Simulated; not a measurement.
# TiTe2 (P-3m1): electron–phonon coupling and resistivity, part 3 of 5

Question: is the lattice of TiTe2 (P-3m1) stable, and if so, what are its coupling constant and resistivity?

DFT PBE, scalar-relativistic, plane waves, PAW; PAW set soft_1.

So far. Step 3 (Relaxing tightly for phonons): The largest force is now 9.3e-4 eV/Å and the largest stress component 0.0046 GPa, small enough for phonons. Step 4 (Phonons: q 2×2×1, k 6×6×3): Among the solved wavevectors the lowest mode, translations apart, is 81.9 cm⁻¹, so these are real on this k mesh. The relaxed cell has a = 3.780, c = 6.773 Å (conventional setting).

**5. Coupling and resistivity: q 2×2×1, k 6×6×3, scattering 8×8×8**

A first run on coarse meshes.

input.yaml

```yaml
crystal:
  lattice:
    - [3.7801021787, 0.0, 0.0]
    - [-1.8900510893, 3.2736645157, 0.0]
    - [0.0, 0.0, 6.7728417163]
  atoms:
    - { symbol: Ti, position: [0.0, 0.0, 0.0] }
    - { symbol: Te, position: [0.6666666667, 0.3333333333, 0.2541967521] }
    - { symbol: Te, position: [0.3333333333, 0.6666666667, 0.7458032479] }
kpoints:
  mp_grid: { grid: [6, 6, 3] }
hamiltonian:
  xc: pbe
  pseudopotentials: { kind: paw, paw: { folder: soft_1 } }
scf:
  occupations: { method: methfessel_paxton, width: 0.2 }
output:
  eigenvalues: true
phonons:
  method: dfpt
  qmesh: [2, 2, 1]
  temperatures: { t_max: 1000, t_step: 50 }
  qpath:
    path:
      - [[0.0, 0.0, 0.0], [0.5, 0.0, 0.0], [0.33333333, 0.33333333, 0.0], [0.0, 0.0, 0.0], [0.0, 0.0, 0.5], [0.5, 0.0, 0.5], [0.33333333, 0.33333333, 0.5], [0.0, 0.0, 0.5]]
      - [[0.5, 0.0, 0.5], [0.5, 0.0, 0.0]]
      - [[0.33333333, 0.33333333, 0.5], [0.33333333, 0.33333333, 0.0]]
    npoints: 10
  electrical_resistivity:
    mesh: [8, 8, 8]
    temperatures: [20.0, 50.0, 77.0, 100.0, 150.0, 200.0, 300.0, 400.0, 600.0, 800.0]
  superconductivity: { mesh: [8, 8, 8], eliashberg_equations: false }
  electron_occupations: "off"
```

Started as:

```console
> dft run input.yaml --threads 4 --pin off --max-ram 12288MiB --backend cpu --events-out ev --progress --plain --runs-dir out
```

Numbers of over 12 decimals in the logs are rounded to 6 here.

The log of the run:

```text
[...]
Crystal: 3 atoms, lattice volume = 83.812 Å³
Basis set: ecut = 420 eV, 1619 PW (Γ), exchange–correlation on 54×54×96 points (8 copies of the dense FFT grid, shifted against one another)
Bands: 27, of which v1, the nominal top of the filled ones, is band 22 counted from 1 (21 counted from 0)
Symmetry: 12 space group operations
k-points: 17 of 108
[...]
SCF iter   1: F=—  HF=-16464.831375 eV  |F-HF|=—  |Δ(HF+E_count)|=         —  Δρ=1.35e-1  dr2=4.44e1  ethr=3.10e-3  ⟨swp⟩=5.8  Hψ=1935  notcnv=0
[...]
SCF iter  12: F=-16461.866593 eV  HF=-16461.866593 eV  |F-HF|=1.09e-11  |Δ(HF+E_count)|=    0.00e0  S|Δr|=    0.00e0  Δρ=4.18e-8  dr2=2.04e-12  ethr=1.00e-12  ⟨swp⟩=6.0  Hψ=1892  notcnv=0
SCF 1 converged in 12 iterations: F = -16461.866593 eV  dr2 = 2.04e-12
[...]
SCF iter   1: F=—  HF=-16464.831375 eV  |F-HF|=—  |Δ(HF+E_count)|=         —  Δρ=1.35e-1  dr2=4.44e1  ethr=3.10e-3  ⟨swp⟩=5.8  Hψ=1935  notcnv=0
[...]
SCF iter  12: F=-16461.866593 eV  HF=-16461.866593 eV  |F-HF|=3.64e-12  |Δ(HF+E_count)|=    0.00e0  S|Δr|=    0.00e0  Δρ=4.17e-8  dr2=2.03e-12  ethr=1.00e-12  ⟨swp⟩=2.6  Hψ=919  notcnv=0
SCF 2 converged in 12 iterations: F = -16461.866593 eV  dr2 = 2.03e-12
[...]
SCF converged after 12 iterations
[...]
Free energy (F): -16461.866593 eV
[...]
Internal energy: -16461.863067 eV  (E = F + TS)
E sigma→0 (E₀):  -16461.865712 eV
Entropy (-TS):   -0.003527 eV (-1.176 meV/atom)
Fermi energy:    9.541144 eV
[...]
--- Band table (eV; the first three rows and the last of 17) ---
  k-point 0: bands = [... 18 lower, 7.9901, 9.7467, 9.9144, 9.9896, 9.9896, 10.6582, 10.6582, 12.7166, ... 1 higher]
  k-point 1: bands = [... 18 lower, 8.0223, 8.0223, 9.9849, 9.9849, 10.4573, 10.5035, 10.5035, 12.9311, ... 1 higher]
  k-point 2: bands = [... 18 lower, 8.0198, 8.3751, 9.3489, 9.5608, 9.8486, 10.6286, 10.9115, 12.1863, ... 1 higher]
  k-point 16: bands = [... 18 lower, 5.7774, 6.7369, 7.7057, 7.7057, 10.5789, 10.6789, 10.6789, 12.2094, ... 1 higher]
[...]
ASR residual: 5.152e-5 → 0.000e0 eV/Å²; symmetrization residual: 2.946e-7 eV/Å²
  ASR residual per site (eV/Å²): 5.15e-5 1.79e-5 1.79e-5
  Γ frequencies (cm⁻¹): 0.00 0.00 0.00 94.20 94.20 134.88 170.06 170.06 263.45
--- Phonons (arbitrary-q DFPT): 2 irreducible q on the 2×2×1 mesh ---
[...]
interpolated dispersion: 93 rows × 9 modes
[...]
--- Electrical resistivity: potentials and phonons of a 2×2×1 supercell ---
  scattering by harmonic phonons alone, with no dipole-dipole term; scattering by other electrons, impurities, surfaces and spin disorder is left out, and so is spin–orbit coupling
  the resistivity is that of a variational response, whose dependence on the energy is improved iteratively
  at the Fermi level of each mesh (of a tensor a third of its trace):
           mesh   spin    states/(eV spin)  plasma energy (eV)         λ      λ_tr    ħω_log (meV)
          8×8×8                     2.6982              2.2598    0.6034    2.0254          12.925
          4×4×4                     0.6626              1.5575    0.1596    0.2422          14.561
  resistivity on the deck's mesh, µΩ·cm:
     T (K)       trace/3  mesh converged            xx            yy            zz    lowest order   relaxation time
     20.00     2.1077e-1              no     1.5463e-1     1.5463e-1     3.2306e-1       5.6863e-1         2.2592e-1
     50.00      8.0239e0              no      7.1481e0      7.1481e0      9.7754e0        1.2164e1          7.6848e0
     77.00      2.1501e1              no      1.9538e1      1.9538e1      2.5426e1        2.6714e1          2.0191e1
    100.00      3.3631e1              no      3.0448e1      3.0448e1      3.9999e1        3.8865e1          3.1481e1
    150.00      5.7541e1              no      5.1624e1      5.1624e1      6.9374e1        6.3187e1          5.3724e1
    200.00      7.8920e1              no      7.0551e1      7.0551e1      9.5660e1        8.5169e1          7.3572e1
    300.00      1.1597e2              no      1.0385e2      1.0385e2      1.4019e2        1.2470e2          1.0785e2
    400.00      1.4893e2              no      1.3399e2      1.3399e2      1.7881e2        1.6028e2          1.3836e2
    600.00      2.0372e2              no      1.8504e2      1.8504e2      2.4110e2        2.2288e2          1.8865e2
    800.00      2.4665e2              no      2.2592e2      2.2592e2      2.8810e2        2.7658e2          2.2793e2
  mean free path at 20 K (of a tensor a third of its trace): 3071 nm by what each carries, 2088 by the Fermi surface alone
  Hall coefficient in a weak field at 20 K (a third of the trace): 3.799e-11 m³/C (how far it moves between the two finest meshes is not known); by each state's relaxation time: -2.640e-11 m³/C; by a constant relaxation time: 3.736e-10 m³/C
[...]
the resistivity times a path that all electrons share, by the Fermi surface of the deck's mesh alone (a third of the trace): 4.163e-15 Ω·m²
  not converged in the mesh (λ; λ_tr; the resistivity at 20 K by 48.87 %; the resistivity at 50 K by 6.59 %; the resistivity at 77 K by 15.43 %; the resistivity at 100 K by 18.17 %; the resistivity at 150 K by 19.12 %; the resistivity at 200 K by 16.46 %; the resistivity at 300 K by 13.35 %; the resistivity at 400 K by 9.50 %; the resistivity at 600 K by 11.75 %; the resistivity at 800 K by 19.91 %): between neighbou [...]
  vibrations of 4 cells: unjudged by the run; compare a larger repeat
  the changes of the potential over all sites missed a rigid shift's by 0.00 % (the site terms' by 0.01 %)
  between the force constants' wavevectors the phonons are obtained by Fourier interpolation alone: phonons.electron_occupations is off
--- Superconductivity: potentials and phonons of a 2×2×1 supercell ---
  pairing by harmonic phonons, in the closed forms alone; spin fluctuations are left out, and so is spin–orbit coupling
           mesh         λ    ħω_log (meV)  μ* declared at (meV)
          8×8×8    0.6034          12.925               14.470
          4×4×4    0.1596          14.561               16.975
  λ by the species' shares of the modes' patterns: Ti 0.1887, Te 0.4146
  transition temperature on the deck's mesh (K), isotropic and anisotropic, restricted to the Fermi surface (FSR) and over the full bandwidth (FBW), and the last with the density of states resolved in a narrower window:
        μ*   McMillan   Allen–Dynes      iso. FSR      iso. FBW    aniso. FSR    aniso. FBW  narrow window
      0.08      4.259         4.391             -             -             -             -              -
      0.10      3.489         3.588             -             -             -             -              -
      0.12      2.788         2.860             -             -             -             -              -
      0.13      2.465         2.527             -             -             -             -              -
      0.14      2.162         2.214             -             -             -             -              -
      0.16      1.617         1.652             -             -             -             -              -
      0.20      0.781         0.796             -             -             -             -              -
  not judged without the Eliashberg equations: between neighbouring meshes, the two finest first, λ moves by 73.54 %
  vibrations of 4 cells: unjudged by the run; compare a larger repeat
[...]
```

Run time: 55 s. Hardware: 4 threads of Arm Neoverse V1, shared host; peak memory 0.95 GiB.

This step gave:

```
resistivity at 300 K                 : 116 μΩ cm, mean of the axes
coupling constant λ                  : 0.6034
density of states at the Fermi level : 2.698 states/eV a spin and cell
log mean phonon energy ħω_log        : 12.93 meV
transport coupling constant λ_tr     : 2.29, 2.29, 1.495 (xx, yy, zz)
Drude plasma energy                  : 2.481, 2.481, 1.735 eV (xx, yy, zz)
resistivity times mean free path     : 35.58, 35.58, 53.74 × 10⁻¹⁶ Ω m² (xx, yy, zz)
second-moment phonon energy ħω₂      : 14.47 meV
```

The Eliashberg function α²F has structure finer than the step of the table below, so its rows give means over 2 meV, whole bins alone (the curve runs from 0.129 to 32.8 meV). Peaks (meV: height): α²F 11.2: 1.63, 13.3: 1.35, 14.5: 0.491, 16.6: 0.588, 24.1: 0.339; α²F tr 11.2: 7.45, 13.3: 3.71, 16.6: 1.08, 24.1: 1.67.

The Eliashberg function α²F by phonon energy; means over each step:

```csv
phonon energy (meV),α²F,α²F tr
2,0.00108,2.7e-4
4,0.00768,0.00408
6,0.0111,0.0132
8,0.0246,0.0588
10,0.239,1.04
12,0.574,2.26
14,0.495,1.15
16,0.262,0.532
18,0.0520,0.318
20,0.0182,0.0740
22,0.0468,0.0895
24,0.154,0.708
26,0.0427,0.213
28,0.0588,0.206
30,0.0697,0.341
```

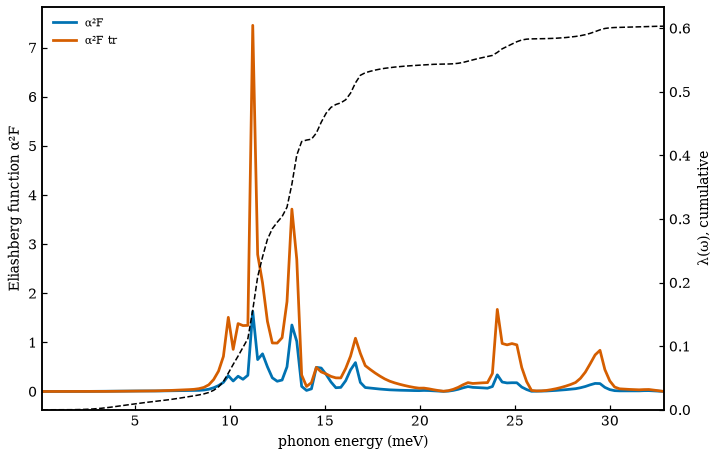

Eliashberg function α²F, plotted against phonon energy. The dashed line is the running λ.

By its own test the run is not converged in the mesh. λ = 0.603 and 116 μΩ cm at 300 K. The run's own test puts 13 % between its two finest meshes on the component of the resistivity at 300 K that moves most, so it is not converged. By the run's own test λ moves by 74 % between its two finest scattering meshes.

**6. Electron–phonon run: q 3×3×1, k 6×6×3, scattering 12×12×8**

The next rung changes the q mesh, which sets the reach of the force constants and couplings; the scattering mesh, which samples the Fermi surface.

input.yaml, as its differences from that of step 5:

```diff
@@ -20,3 +20,3 @@
   method: dfpt
-  qmesh: [2, 2, 1]
+  qmesh: [3, 3, 1]
   temperatures: { t_max: 1000, t_step: 50 }
@@ -29,5 +29,4 @@
   electrical_resistivity:
-    mesh: [8, 8, 8]
+    mesh: [12, 12, 8]
     temperatures: [20.0, 50.0, 77.0, 100.0, 150.0, 200.0, 300.0, 400.0, 600.0, 800.0]
-  superconductivity: { mesh: [8, 8, 8], eliashberg_equations: false }
-  electron_occupations: "off"
+  superconductivity: { mesh: [12, 12, 8] }
```

The log of the run:

```text
[...]
Crystal: 3 atoms, lattice volume = 83.812 Å³
Basis set: ecut = 420 eV, 1619 PW (Γ), exchange–correlation on 54×54×96 points (8 copies of the dense FFT grid, shifted against one another)
Bands: 27, of which v1, the nominal top of the filled ones, is band 22 counted from 1 (21 counted from 0)
Symmetry: 12 space group operations
k-points: 17 of 108
[...]
SCF iter   1: F=—  HF=-16464.831375 eV  |F-HF|=—  |Δ(HF+E_count)|=         —  Δρ=1.35e-1  dr2=4.44e1  ethr=3.10e-3  ⟨swp⟩=5.8  Hψ=1935  notcnv=0
[...]
SCF iter  12: F=-16461.866593 eV  HF=-16461.866593 eV  |F-HF|=1.09e-11  |Δ(HF+E_count)|=    0.00e0  S|Δr|=    0.00e0  Δρ=4.18e-8  dr2=2.04e-12  ethr=1.00e-12  ⟨swp⟩=6.0  Hψ=1892  notcnv=0
SCF 1 converged in 12 iterations: F = -16461.866593 eV  dr2 = 2.04e-12
[...]
SCF iter   1: F=—  HF=-16464.831375 eV  |F-HF|=—  |Δ(HF+E_count)|=         —  Δρ=1.35e-1  dr2=4.44e1  ethr=3.10e-3  ⟨swp⟩=5.8  Hψ=1935  notcnv=0
[...]
SCF iter  12: F=-16461.866593 eV  HF=-16461.866593 eV  |F-HF|=3.64e-12  |Δ(HF+E_count)|=    0.00e0  S|Δr|=    0.00e0  Δρ=4.17e-8  dr2=2.03e-12  ethr=1.00e-12  ⟨swp⟩=2.6  Hψ=919  notcnv=0
SCF 2 converged in 12 iterations: F = -16461.866593 eV  dr2 = 2.03e-12
[...]
SCF converged after 12 iterations
[...]
Free energy (F): -16461.866593 eV
[...]
Internal energy: -16461.863067 eV  (E = F + TS)
E sigma→0 (E₀):  -16461.865712 eV
Entropy (-TS):   -0.003527 eV (-1.176 meV/atom)
Fermi energy:    9.541144 eV
[...]
--- Band table (eV; the first three rows and the last of 17) ---
  k-point 0: bands = [... 18 lower, 7.9901, 9.7467, 9.9144, 9.9896, 9.9896, 10.6582, 10.6582, 12.7166, ... 1 higher]
  k-point 1: bands = [... 18 lower, 8.0223, 8.0223, 9.9849, 9.9849, 10.4573, 10.5035, 10.5035, 12.9311, ... 1 higher]
  k-point 2: bands = [... 18 lower, 8.0198, 8.3751, 9.3489, 9.5608, 9.8486, 10.6286, 10.9115, 12.1863, ... 1 higher]
  k-point 16: bands = [... 18 lower, 5.7774, 6.7369, 7.7057, 7.7057, 10.5789, 10.6789, 10.6789, 12.2094, ... 1 higher]
[...]
ASR residual: 5.152e-5 → 0.000e0 eV/Å²; symmetrization residual: 2.946e-7 eV/Å²
  ASR residual per site (eV/Å²): 5.15e-5 1.79e-5 1.79e-5
  Γ frequencies (cm⁻¹): 0.00 0.00 0.00 94.20 94.20 134.88 170.06 170.06 263.45
--- Phonons (arbitrary-q DFPT): 3 irreducible q on the 3×3×1 mesh ---
[...]
q = [0.3333, 0.3333, 0.0000] (star 2, 4 solved perturbations in 162 linear systems a pass and spin channel, the states on 57 of 108 k-point pairs; hermiticity 3.78e-8, symmetrization 4.81e-9): 84.60 84.60 86.41 113.98 113.98 127.82 203.34 223.56 223.56
[...]
interpolated dispersion: 93 rows × 9 modes
[...]
--- Electrical resistivity: potentials and phonons of a 3×3×1 supercell ---
[...]
at the Fermi level of each mesh (of a tensor a third of its trace):
[...]
12×12×8                     0.7429              2.4661    0.3098    0.4404          14.096
          6×6×4                     0.7127              1.9401    0.2808    0.3858          14.649
  resistivity on the deck's mesh, µΩ·cm:
[...]
20.00     3.7181e-1              no     1.5597e-1     1.5597e-1     8.0348e-1       6.2402e-1         4.0824e-1
     50.00      7.6696e0              no      3.7627e0      3.7627e0      1.5483e1        9.7173e0          7.4752e0
     77.00      2.0157e1              no      1.0471e1      1.0471e1      3.9529e1        2.3084e1          1.9246e1
    100.00      3.1575e1              no      1.6723e1      1.6723e1      6.1280e1        3.4866e1          2.9947e1
    150.00      5.4321e1              no      2.9743e1      2.9743e1      1.0348e2        5.8093e1          5.1176e1
    200.00      7.3557e1              no      4.1777e1      4.1777e1      1.3712e2        7.7765e1          6.8991e1
    300.00      1.0484e2              no      6.3727e1      6.3727e1      1.8707e2        1.1041e2          9.7656e1
    400.00      1.3076e2              no      8.3720e1      8.3720e1      2.2483e2        1.3834e2          1.2119e2
    600.00      1.7410e2              no      1.1948e2      1.1948e2      2.8334e2        1.8719e2          1.6038e2
    800.00      2.1041e2              no      1.5109e2      1.5109e2      3.2903e2        2.3048e2          1.9320e2
[...]
vibrations of 9 cells: unjudged by the run; compare a larger repeat
[...]
--- Superconductivity: potentials and phonons of a 3×3×1 supercell ---
           mesh         λ    ħω_log (meV)  μ* declared at (meV)
        12×12×8    0.3098          14.096               16.616
          6×6×4    0.2808          14.649               16.898
  λ by the species' shares of the modes' patterns: Ti 0.1352, Te 0.1746
  with the Fermi level up to 33.0 meV (the hardest mode) off, states and modes as they are: density of states 0.6793 to 1.5558 /eV of one spin and cell, λ 0.2901 to 0.3881
[...]
0.08      0.237         0.240         0.216         0.216         0.385         0.385          0.385
      0.10      0.107         0.108    none_found    none_found         0.209         0.208          0.209
      0.12      0.039         0.039    none_found    none_found         0.102         0.100          0.101
      0.13      0.021         0.021    none_found    none_found    none_found    none_found     none_found
      0.14      0.010         0.010    none_found    none_found    none_found    none_found     none_found
      0.16      0.001         0.001    none_found    none_found    none_found    none_found     none_found
      0.20      0.000         0.000    none_found    none_found    none_found    none_found     none_found
  none_found: no transition down to 0.1 K
  isotope coefficients −∂ln Tc/∂ln M under μ* = 0.13, the force constants as they are, of the isotropic transitions restricted to the Fermi surface and over the full bandwidth: Ti - and -, Te - and -
  gaps at the Fermi level over the full bandwidth under μ* = 0.1, 0.052 K: 0.010 to 0.051 meV
  not converged in the mesh (λ): between neighbouring meshes, the two finest first, λ moves by 9.35 % and the anisotropic transition temperature over the full bandwidth at μ* = 0.13 by nothing (neither mesh has one); converged means that the two finest part by at most 2.00 % and 5.00 %
  vibrations of 9 cells: unjudged by the run; compare a larger repeat
[...]
```

The job ended after 96 s (4 threads; peak memory 0.96 GiB; 6 min of CPU time).

This step gave:

| Item | Value |
| --- | --- |
| zero point energy | 0.07099 eV/cell |
| Debye temperature (second moment) | 260 K |
| resistivity at 300 K | 104.8 μΩ cm, mean of the axes |
| coupling constant λ | 0.3098 |
| density of states at the Fermi level | 0.7429 states/eV a spin and cell |
| log mean phonon energy ħω_log | 14.1 meV |
| transport coupling constant λ_tr | 0.4919, 0.4919, 0.3375 (xx, yy, zz) |
| Drude plasma energy | 2.895, 2.895, 1.22 eV (xx, yy, zz) |
| resistivity times mean free path | 28.27, 28.27, 85.33 × 10⁻¹⁶ Ω m² (xx, yy, zz) |
| second-moment phonon energy ħω₂ | 16.62 meV |

Solved on the 3×3×1 mesh alone; all other wavevectors are interpolated, and an axis with one point has no dispersion of its own. Phonon branches along the path, in cm⁻¹:

```csv
point,branch 1,branch 2,branch 3,branch 4,branch 5,branch 6,branch 7,branch 8,branch 9
Γ,0,0,0,94,94,135,170,170,264
M,83,85,90,103,117,122,136,196,250
K,85,85,86,114,114,128,203,224,224
Γ,0,0,0,94,94,135,170,170,264
A,59,59,68,68,77,105,172,172,266
L,84,85,100,108,113,122,122,199,250
H,83,83,102,114,116,116,205,223,223
A,59,59,68,68,77,105,172,172,266
jump to L,84,85,100,108,113,122,122,199,250
M,83,85,90,103,117,122,136,196,250
jump to H,83,83,102,114,116,116,205,223,223
K,85,85,86,114,114,128,203,224,224
```

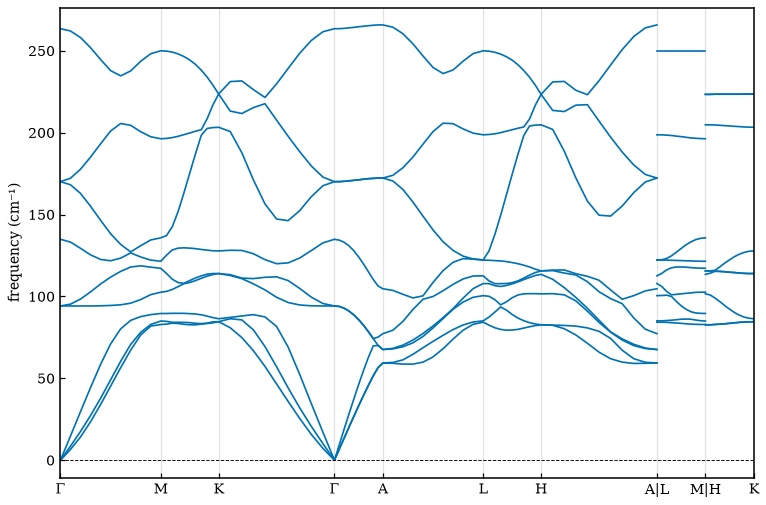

Phonon branches along the path.

The Eliashberg function α²F has structure finer than the step of the table below, so its rows give means over 2 meV, whole bins alone (the curve runs from 0.129 to 32.8 meV). Peaks (meV: height): α²F 10.4: 0.150, 13.8: 0.342, 15.3: 0.520, 17.6: 0.177, 21.8: 0.122, 24.8: 0.173, 29.2: 0.129; α²F tr 13.8: 0.447, 15.3: 0.923, 17.6: 0.268, 23.0: 0.252, 24.8: 0.250, 30.8: 0.182.

Table of Eliashberg function α²F by phonon energy; means over each step:

```csv
phonon energy (meV),α²F,α²F tr
2,0.00144,0.00132
4,0.00783,0.0100
6,0.0164,0.0230
8,0.0286,0.0378
10,0.0979,0.120
12,0.107,0.139
14,0.155,0.211
16,0.200,0.335
18,0.152,0.228
20,0.0625,0.0804
22,0.0908,0.121
24,0.0984,0.194
26,0.0569,0.0749
28,0.0195,0.0216
30,0.0983,0.134
```

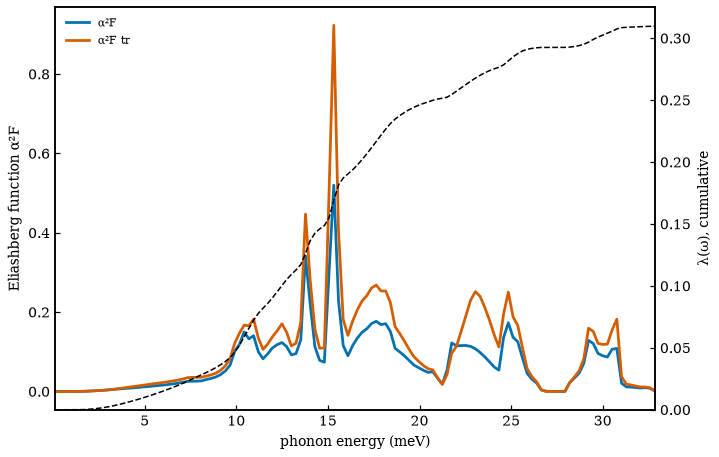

Eliashberg function α²F, plotted against phonon energy. The dashed line is the running λ.

Phonon-limited, linearised Boltzmann equation on a 12x12x8 mesh. The resistivity by temperature; values in μΩ cm:

```csv
temperature (K),along x,along z
20,0.156,0.803
50,3.76,15.5
77,10.5,39.5
100,16.7,61.3
150,29.7,104
200,41.8,137
300,63.7,187
400,83.7,225
600,120,283
800,151,329
```

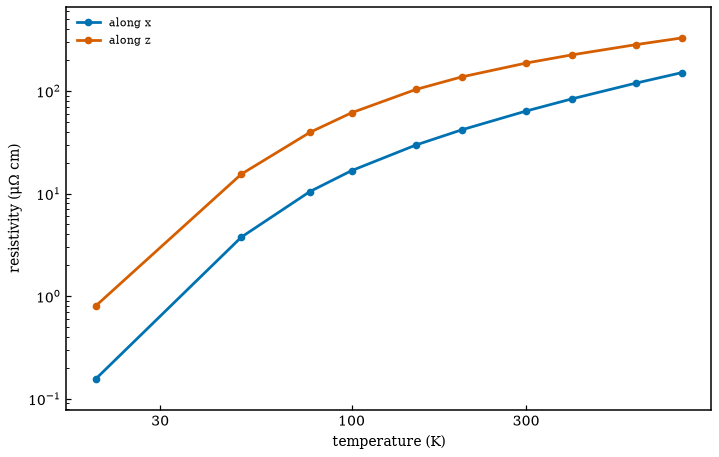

Resistivity, plotted against temperature.

Resistivity, by row:

```csv
T (K),ρ_xx (μΩ cm),ρ_yy,ρ_zz,"ρ by Ziman's lowest order, mean","ρ by relaxation times, mean",within 2 % of the coarser mesh
20,0.156,0.156,0.8035,0.624,0.4082,no
50,3.763,3.763,15.48,9.717,7.475,no
77,10.47,10.47,39.53,23.08,19.25,no
100,16.72,16.72,61.28,34.87,29.95,no
150,29.74,29.74,103.5,58.09,51.18,no
200,41.78,41.78,137.1,77.76,68.99,no
300,63.73,63.73,187.1,110.4,97.66,no
400,83.72,83.72,224.8,138.3,121.2,no
600,119.5,119.5,283.3,187.2,160.4,no
800,151.1,151.1,329,230.5,193.2,no
```

Some points of the scattering mesh along the symmetry lines, up to three branches each (those of largest λ), at most 39 rows; the frequencies are those of the scattering step, which can differ from the solved and plainly interpolated ones; single rows converge slowly. Mode couplings:

```csv
q1,q2,q3,branch,ħω (meV),λ_q,half width (meV)
0.3333,0.3333,0,1,10.49,0.0297,0.00764
0.3333,0.3333,0,2,10.49,0.0297,0.00764
0.3333,0.3333,0,6,15.85,0.026,0.0153
0,0,0.375,6,13.97,0.0423,0.0193
0,0,0.375,7,21.33,0.113,0.12
0,0,0.375,8,21.33,0.113,0.12
0.4167,0.1667,0.5,2,11.03,0.0212,0.00601
0.4167,0.1667,0.5,3,12.3,0.0185,0.00653
0.4167,0.1667,0.5,4,13.35,0.0276,0.0115
0.5,0,0.375,1,10.43,0.0539,0.0137
0.5,0,0.375,3,12.51,0.0465,0.017
0.5,0,0.375,6,15.14,0.814,0.435
0.3333,0.3333,0,1,10.49,0.0297,0.00764
0.3333,0.3333,0,2,10.49,0.0297,0.00764
0.3333,0.3333,0,6,15.85,0.026,0.0153
```

(Continued in part 4 of 5.)

[Logs are printed without paths, hosts, clocks, repeated set-up lines and the standing remarks that a program may print on its own settings, such as how far it seeks lower states.]

[Hosts, paths, dates, database ids (printed as entryN), source tags and the programs' standing remarks are cut or masked in the printed files.]
